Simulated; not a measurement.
**CHSi (quartet): trial inputs and their diagnosis at distance Si1–H3 = 4.087 Å**

2 inputs are run for CHSi (quartet) as typed; the log has to tell whether the result can be used and what must change.

Method: the settings change from run to run; program: unnamed code, Gaussian basis.

14 further runs of the same task are left out: 2 for a mislabelled method, 7 that didn't finish, 5 set aside as unsound or not needed.

**1. The geometry**

The geometry derives from a PBE0/def2-TZVP stationary point (not a proven minimum). One bond is set to the value named and the two fragments are kept rigid.

3 atoms, charge 0, spin multiplicity 4.

Atoms are counted from 1 here; the program's logs count them from 0.

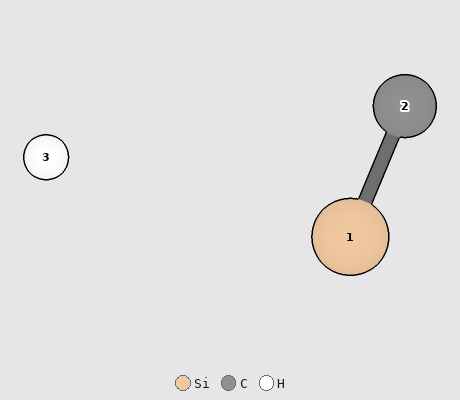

The geometry (silicon light orange, carbon grey, hydrogen white); atoms are numbered from 1 in the order of the file.

**2. Attempt 1**

Contents of in.yaml:

```yaml
crystal:
  periodic: [false, false, false]
  atoms:
    - {symbol: Si, position_ang: [0.000000, -0.144296, 0.513283]}
    - {symbol: C, position_ang: [0.000000, 0.015157, -1.319702]}
    - {symbol: H, position_ang: [0.000000, 3.840073, 1.423433]}
basis:
  gaussian: {orbitals: cc-pVDZ}
magnetization: {spin_polarized: false, initial_magnetization: 3}
hamiltonian: {xc: {name: r2SCAN}}
correlation: {method: ccsd_t, frozen_orbitals: {Si: 9}}
output: {forces: true}
```

Run with:

```
dft run in.yaml --threads 1 --pin off --events-out ev --progress --plain --max-ram 2393MiB
```

Standard output:

```text
Functional definition: r2SCAN
  name "r2SCAN"
  cite "Furness, Kaplan, Ning, Perdew & Sun, J. Phys. Chem. Lett. 11, 8208 (2020) doi:10.1021/acs.jpclett.0c02405"
  cite "Furness, Kaplan, Ning, Perdew & Sun, J. Phys. Chem. Lett. 11, 9248 (2020) doi:10.1021/acs.jpclett.0c03077"
  parent r2scan
  parameter k0 = 0.174
  parameter k1 = 0.065
  parameter a1 = 4.9479
  exchange = r2scan_x(k0 = k0, k1 = k1, a1 = a1)
  correlation = r2scan_c
Error: "frozen_orbitals" has no count for C
```

It took 0.15 s on 1 thread of AMD EPYC 9R14, shared host.

Diagnosis: The run was refused. The frozen-orbital counts are incomplete or too large. To mend it, leave frozen_orbitals out, or give each element a count that its core has.

**3. Attempt 2**

Contents of in.yaml:

```yaml
crystal:
  periodic: [false, false, false]
  atoms:
    - {symbol: Si, position_ang: [0.000000, -0.144296, 0.513283]}
    - {symbol: C, position_ang: [0.000000, 0.015157, -1.319702]}
    - {symbol: H, position_ang: [0.000000, 3.840073, 1.423433]}
basis:
  gaussian: {orbitals: "6-31G*"}
magnetization: {spin_polarized: false, initial_magnetization: 3}
correlation: {method: fic_mrcisd_q, electrons: valence, active_space: {window: {electrons: 5, orbitals: 5}, places: [1, 2]}}
```

Same command.

Standard output:

```text
Error: invalid value for `correlation.active_space`: name one of window, places and ras
```

It took 0.03 s on 1 thread of AMD EPYC 9R14, shared host.

**Diagnosis.** The run was refused. The active space is defined twice. Fix: keep one definition.

**4. How the runs ended**

```
attempt                 level    ended                                                  cause    time
      1       CCSD(T)/cc-pVDZ  refused  the frozen-orbital counts are incomplete or too large  0.15 s
      2  MRCISD+Q(5,5)/6-31G*  refused                      the active space is defined twice  0.03 s
```

2 refused.
